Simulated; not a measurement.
# B₂H (doublet): PBE, r2SCAN, B97M-V, PBE0, B3LYP over vertical spin and charge gaps and displaced geometries, cc-pVDZ

Aim: run B₂H (doublet) with these functionals over vertical spin and charge gaps and displaced geometries, and hold them against the top wave-function level at the same points.

The runs use an electronic-structure code, Gaussian basis; cc-pVDZ, all electrons in the functionals.

The runs, in order: PBE, r2SCAN, B97M-V, PBE0, B3LYP, at charge 0, doublet; charge 0, quartet; charge 1, singlet; charge 1, triplet; displaced geometry v1; displaced geometry v2 (not every functional at every point).

25 further runs of the same task are left out: 4 for a known fault of the program, 9 that didn't finish, 12 set aside as unsound or not needed.

## Step 1: The geometry

The geometry is a PBE0/def2-TZVP stationary point (not a proven minimum).

3 atoms, charge 0, spin multiplicity 2.

Atoms are counted from 1 here; the program's logs count them from 0.

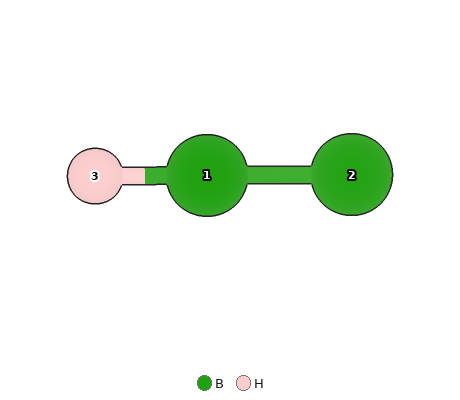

The structure; boron green, hydrogen pink; atoms are numbered from 1 in the order of the file.

Coordinates:

```xyz
3
charge 0, multiplicity 2
B     0.0000    0.0000    0.1151
B     0.0000    0.0000   -1.4076
H     0.0000    0.0000    1.2925
```

No dispersion term is added; B97M-V holds VV10 nonlocal correlation. B3LYP takes the VWN-RPA correlation.

The geometry shown and the zero of energy belong to the point charge 0, doublet. The yardstick, UCCSD(T), and other wave-function levels (R restricted, U unrestricted, valence and pair active spaces) come from earlier runs.

## Step 2: PBE, charge 0, doublet

The input, in.yaml:

```yaml
crystal:
  periodic: [false, false, false]
  atoms:
    - {symbol: B, position_ang: [0.000000, 0.000000, 0.115089]}
    - {symbol: B, position_ang: [0.000000, 0.000000, -1.407623]}
    - {symbol: H, position_ang: [0.000000, 0.000000, 1.292533]}
basis:
  gaussian: {orbitals: cc-pVDZ}
magnetization: {spin_polarized: true, initial_magnetization: 1}
hamiltonian: {xc: {name: PBE}}
output: {orbitals: {seedname: orbitals}}
```

The run is started by

```console
dft run in.yaml --threads 1 --pin off --events-out ev --progress --plain --max-ram 2393MiB
```

What it wrote (excerpt; [...] marks lines left out):

```text
Functional definition: PBE
  name "PBE"
  cite "Perdew, Burke & Ernzerhof, Phys. Rev. Lett. 77, 3865 (1996) doi:10.1103/PhysRevLett.77.3865"
  parent pbe
[...]
366 factors; their error is unknown
[...]
mean field -1360.17702377 eV, -49.9855836624 hartree, gradient 5.5e-6 eV, S^2 1.754320; 12 other end points of the search recorded, 0 dependent functions left out
reference -1360.17704922 eV, -49.9855845975 hartree; 6, 5 occupied and 27, 28 virtual orbitals, 366 factors
Total energy: -1360.17704922 eV, -49.9855845975 hartree
```

Wall time 3.2 s (1 thread of Arm Neoverse V2, shared host).

From the report: ⟨S²⟩ of the determinant 1.754 (pure doublet: 0.75). The determinant is far from a pure spin state, so its energy mixes those of several spin states (harmless only where they are near-degenerate, as at dissociation).

## Step 3: PBE, charge 0, quartet

in.yaml, as its differences from that of step 2:

```diff
@@ -8,3 +8,3 @@
   gaussian: {orbitals: cc-pVDZ}
-magnetization: {spin_polarized: true, initial_magnetization: 1}
+magnetization: {spin_polarized: true, initial_magnetization: 3}
 hamiltonian: {xc: {name: PBE}}
```

Launched as before.

What it wrote (excerpt; [...] marks lines left out):

```text
Functional definition: PBE
  name "PBE"
  cite "Perdew, Burke & Ernzerhof, Phys. Rev. Lett. 77, 3865 (1996) doi:10.1103/PhysRevLett.77.3865"
  parent pbe
[...]
366 factors; their error is unknown
[...]
mean field -1360.76575490 eV, -50.0072191326 hartree, gradient 2.1e-5 eV, S^2 3.752535; 0 other end points of the search recorded, 0 dependent functions left out
reference -1360.76578301 eV, -50.0072201653 hartree; 7, 4 occupied and 26, 29 virtual orbitals, 366 factors
Total energy: -1360.76578301 eV, -50.0072201653 hartree
```

Wall time 0.39 s (1 thread of Arm Neoverse V2, shared host).

From the report: ⟨S²⟩ of the determinant 3.753 (pure quartet: 3.75).

From charge 0, doublet: -0.589 eV.

## Step 4: PBE, charge 1, singlet

in.yaml, as its differences from that of step 3:

```diff
@@ -8,3 +8,4 @@
   gaussian: {orbitals: cc-pVDZ}
-magnetization: {spin_polarized: true, initial_magnetization: 3}
+total_charge: 1
+magnetization: {spin_polarized: true, initial_magnetization: 0}
 hamiltonian: {xc: {name: PBE}}
```

The command is unchanged.

What it wrote (excerpt; [...] marks lines left out):

```text
Functional definition: PBE
  name "PBE"
  cite "Perdew, Burke & Ernzerhof, Phys. Rev. Lett. 77, 3865 (1996) doi:10.1103/PhysRevLett.77.3865"
  parent pbe
[...]
366 factors; their error is unknown
[...]
mean field -1350.59787951 eV, -49.6335566040 hartree, gradient 1.5e-5 eV, S^2 1.002854; 14 other end points of the search recorded, 0 dependent functions left out
reference -1350.59790953 eV, -49.6335577072 hartree; 5, 5 occupied and 28, 28 virtual orbitals, 366 factors
Total energy: -1350.59790953 eV, -49.6335577072 hartree
```

Wall time 3.2 s (1 thread of Arm Neoverse V2, shared host).

From the report: ⟨S²⟩ of the determinant 1.003 (pure singlet: 0.00). The determinant is far from a pure spin state, so its energy mixes those of several spin states (harmless only where they are near-degenerate, as at dissociation).

From charge 0, doublet: +9.579 eV.

## Step 5: PBE, charge 1, triplet

in.yaml, as its differences from that of step 4:

```diff
@@ -9,3 +9,3 @@
 total_charge: 1
-magnetization: {spin_polarized: true, initial_magnetization: 0}
+magnetization: {spin_polarized: true, initial_magnetization: 2}
 hamiltonian: {xc: {name: PBE}}
```

Same command.

What it wrote (excerpt; [...] marks lines left out):

```text
Functional definition: PBE
  name "PBE"
  cite "Perdew, Burke & Ernzerhof, Phys. Rev. Lett. 77, 3865 (1996) doi:10.1103/PhysRevLett.77.3865"
  parent pbe
[...]
366 factors; their error is unknown
[...]
mean field -1350.98747508 eV, -49.6478739771 hartree, gradient 9.0e-6 eV, S^2 2.001582; 6 other end points of the search recorded, 0 dependent functions left out
reference -1350.98750660 eV, -49.6478751354 hartree; 6, 4 occupied and 27, 29 virtual orbitals, 366 factors
Total energy: -1350.98750660 eV, -49.6478751354 hartree
```

Wall time 1.5 s (1 thread of Arm Neoverse V2, shared host).

From the report: ⟨S²⟩ of the determinant 2.002 (pure triplet: 2.00).

From charge 0, doublet: +9.190 eV.

## Step 6: PBE, displaced geometry v1

The input, in.yaml:

```yaml
crystal:
  periodic: [false, false, false]
  atoms:
    - {symbol: B, position_ang: [-0.015433, -0.009008, 0.136729]}
    - {symbol: B, position_ang: [-0.016266, -0.025151, -1.397136]}
    - {symbol: H, position_ang: [0.031698, 0.034159, 1.260407]}
basis:
  gaussian: {orbitals: cc-pVDZ}
magnetization: {spin_polarized: true, initial_magnetization: 1}
hamiltonian: {xc: {name: PBE}}
output: {orbitals: {seedname: orbitals}}
```

The command is unchanged.

What it wrote (excerpt; [...] marks lines left out):

```text
Functional definition: PBE
  name "PBE"
  cite "Perdew, Burke & Ernzerhof, Phys. Rev. Lett. 77, 3865 (1996) doi:10.1103/PhysRevLett.77.3865"
  parent pbe
[...]
366 factors; their error is unknown
[...]
mean field -1360.11738080 eV, -49.9833918237 hartree, gradient 9.0e-6 eV, S^2 1.753297; 16 other end points of the search recorded, 0 dependent functions left out
reference -1360.11740628 eV, -49.9833927602 hartree; 6, 5 occupied and 27, 28 virtual orbitals, 366 factors
Total energy: -1360.11740628 eV, -49.9833927602 hartree
```

Wall time 6.5 s (1 thread of Arm Neoverse V2, shared host).

From the report: ⟨S²⟩ of the determinant 1.753 (pure doublet: 0.75). The determinant is far from a pure spin state, so its energy mixes those of several spin states (harmless only where they are near-degenerate, as at dissociation).

From charge 0, doublet: +0.060 eV.

## Step 7: PBE, displaced geometry v2

The input, in.yaml:

```yaml
crystal:
  periodic: [false, false, false]
  atoms:
    - {symbol: B, position_ang: [0.084376, 0.005225, 0.110087]}
    - {symbol: B, position_ang: [-0.080498, 0.013599, -1.401031]}
    - {symbol: H, position_ang: [-0.003878, -0.018825, 1.290944]}
basis:
  gaussian: {orbitals: cc-pVDZ}
magnetization: {spin_polarized: true, initial_magnetization: 1}
hamiltonian: {xc: {name: PBE}}
output: {orbitals: {seedname: orbitals}}
```

Launched as before.

What it wrote (excerpt; [...] marks lines left out):

```text
Functional definition: PBE
  name "PBE"
  cite "Perdew, Burke & Ernzerhof, Phys. Rev. Lett. 77, 3865 (1996) doi:10.1103/PhysRevLett.77.3865"
  parent pbe
[...]
366 factors; their error is unknown
[...]
mean field -1360.16956470 eV, -49.9853095466 hartree, gradient 5.2e-6 eV, S^2 1.743625; 16 other end points of the search recorded, 0 dependent functions left out
reference -1360.16959082 eV, -49.9853105067 hartree; 6, 5 occupied and 27, 28 virtual orbitals, 366 factors
Total energy: -1360.16959082 eV, -49.9853105067 hartree
```

Wall time 4.1 s (1 thread of Arm Neoverse V2, shared host).

From the report: ⟨S²⟩ of the determinant 1.744 (pure doublet: 0.75). The determinant is far from a pure spin state, so its energy mixes those of several spin states (harmless only where they are near-degenerate, as at dissociation).

From charge 0, doublet: +0.007 eV.

## Step 8: r2SCAN, charge 0, doublet

The input, in.yaml:

```yaml
crystal:
  periodic: [false, false, false]
  atoms:
    - {symbol: B, position_ang: [0.000000, 0.000000, 0.115089]}
    - {symbol: B, position_ang: [0.000000, 0.000000, -1.407623]}
    - {symbol: H, position_ang: [0.000000, 0.000000, 1.292533]}
basis:
  gaussian: {orbitals: cc-pVDZ}
magnetization: {spin_polarized: true, initial_magnetization: 1}
hamiltonian: {xc: {name: r2SCAN}}
```

The command is unchanged.

What it wrote (excerpt; [...] marks lines left out):

```text
Functional definition: r2SCAN
  name "r2SCAN"
  cite "Furness, Kaplan, Ning, Perdew & Sun, J. Phys. Chem. Lett. 11, 8208 (2020) doi:10.1021/acs.jpclett.0c02405"
  cite "Furness, Kaplan, Ning, Perdew & Sun, J. Phys. Chem. Lett. 11, 9248 (2020) doi:10.1021/acs.jpclett.0c03077"
  parent r2scan
[...]
366 factors; their error is unknown
[...]
mean field -1361.87161053 eV, -50.0478585773 hartree, gradient 2.0e-5 eV, S^2 1.758786; 8 other end points of the search recorded, 0 dependent functions left out
reference -1361.87161952 eV, -50.0478589074 hartree; 6, 5 occupied and 27, 28 virtual orbitals, 366 factors
Total energy: -1361.87161952 eV, -50.0478589074 hartree
```

It took 4 s on 1 thread of Arm Neoverse V2, shared host.

From the report: ⟨S²⟩ of the determinant 1.759 (pure doublet: 0.75). The determinant is far from a pure spin state, so its energy mixes those of several spin states (harmless only where they are near-degenerate, as at dissociation).

## Step 9: r2SCAN, charge 0, quartet

in.yaml, as its differences from that of step 8:

```diff
@@ -8,3 +8,4 @@
   gaussian: {orbitals: cc-pVDZ}
-magnetization: {spin_polarized: true, initial_magnetization: 1}
+magnetization: {spin_polarized: true, initial_magnetization: 3}
 hamiltonian: {xc: {name: r2SCAN}}
+output: {forces: true}
```

Same command.

What it wrote:

```text
Functional definition: r2SCAN
  name "r2SCAN"
  cite "Furness, Kaplan, Ning, Perdew & Sun, J. Phys. Chem. Lett. 11, 8208 (2020) doi:10.1021/acs.jpclett.0c02405"
  cite "Furness, Kaplan, Ning, Perdew & Sun, J. Phys. Chem. Lett. 11, 9248 (2020) doi:10.1021/acs.jpclett.0c03077"
  parent r2scan
  parameter k0 = 0.174
  parameter k1 = 0.065
  parameter a1 = 4.9479
  exchange = r2scan_x(k0 = k0, k1 = k1, a1 = a1)
  correlation = r2scan_c
366 factors; their error is unknown
mean field evaluation 1: about -1361.3075 eV, gradient 1.1e1 eV
mean field evaluation 2: about -1360.8049 eV, gradient 1.3e1 eV
mean field evaluation 4: about -1362.4115 eV, gradient 5.6e-1 eV
mean field evaluation 8: about -1362.3916 eV, gradient 4.3e-2 eV
mean field -1362.39158261 eV, -50.0669671989 hartree, gradient 1.9e-5 eV, S^2 3.755209; 0 other end points of the search recorded, 0 dependent functions left out
the calculation of the forces begins
reference -1362.39159204 eV, -50.0669675454 hartree; 7, 4 occupied and 26, 29 virtual orbitals, 366 factors
Total energy: -1362.39159204 eV, -50.0669675454 hartree
Atom 0 at     0.000000     0.000000     0.115089 Å, force     0.000000     0.000000     0.251286 eV/Å
Atom 1 at     0.000000     0.000000    -1.407623 Å, force     0.000000    -0.000000    -0.590243 eV/Å
Atom 2 at     0.000000     0.000000     1.292533 Å, force    -0.000000     0.000000     0.338957 eV/Å
Dipole moment:    -0.000000     0.000000     0.094435 e Å
```

Wall time 1.1 s (1 thread of Arm Neoverse V2, shared host).

From the report: ⟨S²⟩ of the determinant 3.755 (pure quartet: 3.75).

From charge 0, doublet: -0.520 eV.

## Step 10: r2SCAN, charge 1, singlet

in.yaml, as its differences from that of step 9:

```diff
@@ -8,4 +8,4 @@
   gaussian: {orbitals: cc-pVDZ}
-magnetization: {spin_polarized: true, initial_magnetization: 3}
+total_charge: 1
+magnetization: {spin_polarized: true, initial_magnetization: 0}
 hamiltonian: {xc: {name: r2SCAN}}
-output: {forces: true}
```

Same command.

What it wrote (excerpt; [...] marks lines left out):

```text
Functional definition: r2SCAN
  name "r2SCAN"
  cite "Furness, Kaplan, Ning, Perdew & Sun, J. Phys. Chem. Lett. 11, 8208 (2020) doi:10.1021/acs.jpclett.0c02405"
  cite "Furness, Kaplan, Ning, Perdew & Sun, J. Phys. Chem. Lett. 11, 9248 (2020) doi:10.1021/acs.jpclett.0c03077"
  parent r2scan
[...]
366 factors; their error is unknown
[...]
mean field -1352.15321602 eV, -49.6907141665 hartree, gradient 9.5e-6 eV, S^2 1.006206; 13 other end points of the search recorded, 0 dependent functions left out
reference -1352.15322567 eV, -49.6907145211 hartree; 5, 5 occupied and 28, 28 virtual orbitals, 366 factors
Total energy: -1352.15322567 eV, -49.6907145211 hartree
```

It took 7 s on 1 thread of Arm Neoverse V2, shared host.

From the report: ⟨S²⟩ of the determinant 1.006 (pure singlet: 0.00). The determinant is far from a pure spin state, so its energy mixes those of several spin states (harmless only where they are near-degenerate, as at dissociation).

From charge 0, doublet: +9.718 eV.

## Step 11: r2SCAN, charge 1, triplet

in.yaml, as its differences from that of step 10:

```diff
@@ -9,3 +9,4 @@
 total_charge: 1
-magnetization: {spin_polarized: true, initial_magnetization: 0}
+magnetization: {spin_polarized: true, initial_magnetization: 2}
 hamiltonian: {xc: {name: r2SCAN}}
+output: {forces: true}
```

The command is unchanged.

What it wrote:

```text
Functional definition: r2SCAN
  name "r2SCAN"
  cite "Furness, Kaplan, Ning, Perdew & Sun, J. Phys. Chem. Lett. 11, 8208 (2020) doi:10.1021/acs.jpclett.0c02405"
  cite "Furness, Kaplan, Ning, Perdew & Sun, J. Phys. Chem. Lett. 11, 9248 (2020) doi:10.1021/acs.jpclett.0c03077"
  parent r2scan
  parameter k0 = 0.174
  parameter k1 = 0.065
  parameter a1 = 4.9479
  exchange = r2scan_x(k0 = k0, k1 = k1, a1 = a1)
  correlation = r2scan_c
366 factors; their error is unknown
mean field evaluation 1: about -1346.6367 eV, gradient 2.2e1 eV
mean field evaluation 2: about -1316.8032 eV, gradient 5.6e1 eV
mean field evaluation 4: about -1352.5541 eV, gradient 2.7e0 eV
mean field evaluation 8: about -1352.6063 eV, gradient 2.3e-2 eV
mean field evaluation 16: about -1346.6367 eV, gradient 2.2e1 eV
mean field evaluation 32: about -1352.6171 eV, gradient 8.0e-2 eV
mean field -1352.60635373 eV, -49.7073666702 hartree, gradient 2.9e-5 eV, S^2 2.003601; 6 other end points of the search recorded, 0 dependent functions left out
the calculation of the forces begins
reference -1352.60636366 eV, -49.7073670349 hartree; 6, 4 occupied and 27, 29 virtual orbitals, 366 factors
Total energy: -1352.60636366 eV, -49.7073670349 hartree
Atom 0 at     0.000000     0.000000     0.115089 Å, force     0.000000     0.000000     3.712484 eV/Å
Atom 1 at     0.000000     0.000000    -1.407623 Å, force     0.000000    -0.000000    -3.905858 eV/Å
Atom 2 at     0.000000     0.000000     1.292533 Å, force    -0.000000    -0.000000     0.193374 eV/Å
Dipole moment:    -0.000000    -0.000000    -0.022799 e Å
```

Run time: 2.6 s. Hardware: 1 thread of Arm Neoverse V2, shared host.

From the report: ⟨S²⟩ of the determinant 2.004 (pure triplet: 2.00).

From charge 0, doublet: +9.265 eV.

## Step 12: r2SCAN, displaced geometry v1

The input, in.yaml:

```yaml
crystal:
  periodic: [false, false, false]
  atoms:
    - {symbol: B, position_ang: [-0.015433, -0.009008, 0.136729]}
    - {symbol: B, position_ang: [-0.016266, -0.025151, -1.397136]}
    - {symbol: H, position_ang: [0.031698, 0.034159, 1.260407]}
basis:
  gaussian: {orbitals: cc-pVDZ}
magnetization: {spin_polarized: true, initial_magnetization: 1}
hamiltonian: {xc: {name: r2SCAN}}
```

Launched as before.

What it wrote (excerpt; [...] marks lines left out):

```text
Functional definition: r2SCAN
  name "r2SCAN"
  cite "Furness, Kaplan, Ning, Perdew & Sun, J. Phys. Chem. Lett. 11, 8208 (2020) doi:10.1021/acs.jpclett.0c02405"
  cite "Furness, Kaplan, Ning, Perdew & Sun, J. Phys. Chem. Lett. 11, 9248 (2020) doi:10.1021/acs.jpclett.0c03077"
  parent r2scan
[...]
366 factors; their error is unknown
[...]
mean field -1361.81953072 eV, -50.0459446797 hartree, gradient 9.9e-6 eV, S^2 1.758225; 10 other end points of the search recorded, 0 dependent functions left out
reference -1361.81953976 eV, -50.0459450119 hartree; 6, 5 occupied and 27, 28 virtual orbitals, 366 factors
Total energy: -1361.81953976 eV, -50.0459450119 hartree
```

Run time: 8.5 s. Hardware: 1 thread of Arm Neoverse V2, shared host.

From the report: ⟨S²⟩ of the determinant 1.758 (pure doublet: 0.75). The determinant is far from a pure spin state, so its energy mixes those of several spin states (harmless only where they are near-degenerate, as at dissociation).

From charge 0, doublet: +0.052 eV.

## Step 13: r2SCAN, displaced geometry v2

The input, in.yaml:

```yaml
crystal:
  periodic: [false, false, false]
  atoms:
    - {symbol: B, position_ang: [0.084376, 0.005225, 0.110087]}
    - {symbol: B, position_ang: [-0.080498, 0.013599, -1.401031]}
    - {symbol: H, position_ang: [-0.003878, -0.018825, 1.290944]}
basis:
  gaussian: {orbitals: cc-pVDZ}
magnetization: {spin_polarized: true, initial_magnetization: 1}
hamiltonian: {xc: {name: r2SCAN}}
output: {forces: true}
```

The command is unchanged.

What it wrote:

```text
Functional definition: r2SCAN
  name "r2SCAN"
  cite "Furness, Kaplan, Ning, Perdew & Sun, J. Phys. Chem. Lett. 11, 8208 (2020) doi:10.1021/acs.jpclett.0c02405"
  cite "Furness, Kaplan, Ning, Perdew & Sun, J. Phys. Chem. Lett. 11, 9248 (2020) doi:10.1021/acs.jpclett.0c03077"
  parent r2scan
  parameter k0 = 0.174
  parameter k1 = 0.065
  parameter a1 = 4.9479
  exchange = r2scan_x(k0 = k0, k1 = k1, a1 = a1)
  correlation = r2scan_c
366 factors; their error is unknown
mean field evaluation 1: about -1355.8217 eV, gradient 2.1e1 eV
mean field evaluation 2: about -1349.5676 eV, gradient 3.3e1 eV
mean field evaluation 4: about -1361.7045 eV, gradient 3.3e0 eV
mean field evaluation 8: about -1361.8696 eV, gradient 2.7e-1 eV
mean field evaluation 16: about -1361.8600 eV, gradient 1.4e-3 eV
mean field evaluation 32: about -1361.7378 eV, gradient 3.8e0 eV
mean field evaluation 64: about -1361.6686 eV, gradient 4.9e-2 eV
mean field evaluation 96: about -1361.8446 eV, gradient 3.2e-1 eV
mean field evaluation 128: about -1361.4178 eV, gradient 3.9e0 eV
mean field -1361.85998830 eV, -50.0474314681 hartree, gradient 7.5e-6 eV, S^2 1.752595; 10 other end points of the search recorded, 0 dependent functions left out
the calculation of the forces begins
reference -1361.85999735 eV, -50.0474318007 hartree; 6, 5 occupied and 27, 28 virtual orbitals, 366 factors
Total energy: -1361.85999735 eV, -50.0474318007 hartree
Atom 0 at     0.084376     0.005225     0.110087 Å, force    -0.081396    -0.017215     0.742784 eV/Å
Atom 1 at    -0.080498     0.013599    -1.401031 Å, force    -0.013768     0.011547    -0.882660 eV/Å
Atom 2 at    -0.003878    -0.018825     1.290944 Å, force     0.095165     0.005668     0.139876 eV/Å
Dipole moment:     0.020409     0.000535     0.077426 e Å
```

Wall time 7.5 s (1 thread of Arm Neoverse V2, shared host).

From the report: ⟨S²⟩ of the determinant 1.753 (pure doublet: 0.75). The determinant is far from a pure spin state, so its energy mixes those of several spin states (harmless only where they are near-degenerate, as at dissociation).

From charge 0, doublet: +0.012 eV.

## Step 14: B97M-V, charge 0, doublet

The input, in.yaml:

```yaml
crystal:
  periodic: [false, false, false]
  atoms:
    - {symbol: B, position_ang: [0.000000, 0.000000, 0.115089]}
    - {symbol: B, position_ang: [0.000000, 0.000000, -1.407623]}
    - {symbol: H, position_ang: [0.000000, 0.000000, 1.292533]}
basis:
  gaussian: {orbitals: cc-pVDZ}
magnetization: {spin_polarized: true, initial_magnetization: 1}
hamiltonian: {xc: {name: B97M-V}}
```

Launched as before.

What it wrote (excerpt; [...] marks lines left out):

```text
Functional definition: B97M-V
  name "B97M-V"
  cite "Mardirossian & Head-Gordon, J. Chem. Phys. 142, 074111 (2015) doi:10.1063/1.4907719"
  cite "Becke, J. Chem. Phys. 107, 8554 (1997) doi:10.1063/1.475007"
  cite "Vydrov & Van Voorhis, J. Chem. Phys. 133, 244103 (2010) doi:10.1063/1.3521275"
  # Of w^i u^j: cxij and so on, Table III.
[...]
  gx(w, u) = cx00 + cx01*u + cx02*u^2 + (cx10 + cx11*u)*w
[...]
  gos(w, u) = cos00 + cos01*u + cos03*u^3 + cos10*w + cos32*w^3*u^2
[...]
      + integral(e_c_pw_mod_opposite_spin*gos(b97_w_opposite, b97_u_opposite)) + vv10(b, c)
366 factors; their error is unknown
[...]
mean field -1363.08979237 eV, -50.0926259341 hartree, gradient 1.0e-5 eV, S^2 1.754146; 14 other end points of the search recorded, 0 dependent functions left out
reference -1363.08983173 eV, -50.0926273807 hartree; 6, 5 occupied and 27, 28 virtual orbitals, 366 factors
Total energy: -1363.08983173 eV, -50.0926273807 hartree
```

It took 13 s on 1 thread of Arm Neoverse V2, shared host.

From the report: ⟨S²⟩ of the determinant 1.754 (pure doublet: 0.75). The determinant is far from a pure spin state, so its energy mixes those of several spin states (harmless only where they are near-degenerate, as at dissociation).

(Continued in part 2 of 3.)
